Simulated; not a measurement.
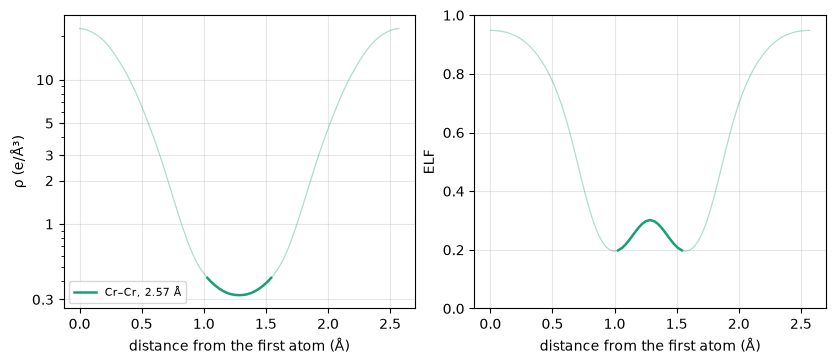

Cr. Valence pseudo-density and electron localisation function along straight lines between neighbouring atoms. Thin, pale parts lie inside the atomic spheres.

Space group Im-3m; a structure from a database of computed crystals, not necessarily the ambient phase; computed pressure about −25 GPa in this cell; the program warned that a starting moment wasn't kept; spin-polarised, but the moments vanished.

Theory: Kohn-Sham DFT of a periodic cell, PBE, built-in PAW.

Core electrons are frozen (PAW), and the valence fields are smoothed inside the atomic spheres.

Q: What can be read from the curves?

A: Cr–Cr (2.57 Å): ρ at the midpoint is about 0.32 e/Å³; the ELF is about 0.30 at the midpoint.

The PBE single point behind this took 3 s of wall time on 2 threads of Intel Xeon at 2.7 GHz, with a peak memory of 0.32 GiB. The host was shared, and the program was a development build.
